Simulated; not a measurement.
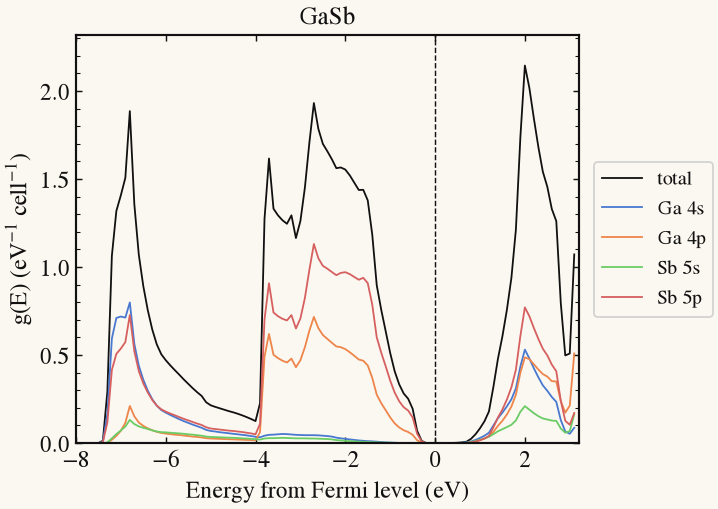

Density of states. Energies are counted from the Fermi level. The partial curves are projected on Löwdin-orthogonalised atomic shells.

This input was run:

```
crystal:
  lattice:
    - [0.0, 3.1069206341, 3.1069206341]
    - [3.1069206341, 0.0, 3.1069206341]
    - [3.1069206341, 3.1069206341, 0.0]
  atoms:
    - { symbol: Ga, position: [0.0, 0.0, 0.0] }
    - { symbol: Sb, position: [0.25, 0.25, 0.25] }
basis:
  ecutwfc: 420
kpoints:
  mp_grid: { grid: [8, 8, 8] }
  band_path:
    path:
      - [[0.0, 0.0, 0.0], [-0.5, -0.5, 0.0], [-0.375, -0.375, 0.25]]
      - [[-0.375, 0.0, 0.375], [0.0, 0.0, 0.0], [0.0, 0.0, 0.5], [-0.5, -0.25, 0.25], [-0.5, -0.5, 0.0]]
    npoints: 4
hamiltonian:
  xc: hse06
scf:
  occupations: { method: gaussian, width: 0.1 }
output:
  forces: true
  stress: true
  eigenvalues: true
  populations: true
  dos: { projected: true, de: 0.02 }
  bader: false
```

Command:
```bash
dft run input.yaml --threads 2 --pin off --max-ram 5120MiB --backend cpu --events-out ev --progress --plain --runs-dir out
```

**Is there a gap at the Fermi level, and how wide?**

There is a gap; over the k points computed it is 0.43 eV.

**How wide is the upper valence band?**

The upper group of valence states starts about 7.2 eV under the valence-band top (which lies at −0.2 eV on this axis), with a gap beneath it; it holds about 6 electrons a cell.

Spin-orbit coupling is left out, which matters for Sb.

Run time: the HSE06 single point behind this (2 atoms in its input) took 10 min on 2 threads of Arm Neoverse V2, with a peak memory of 4.1 GiB. The host was shared, and the program was a development build.
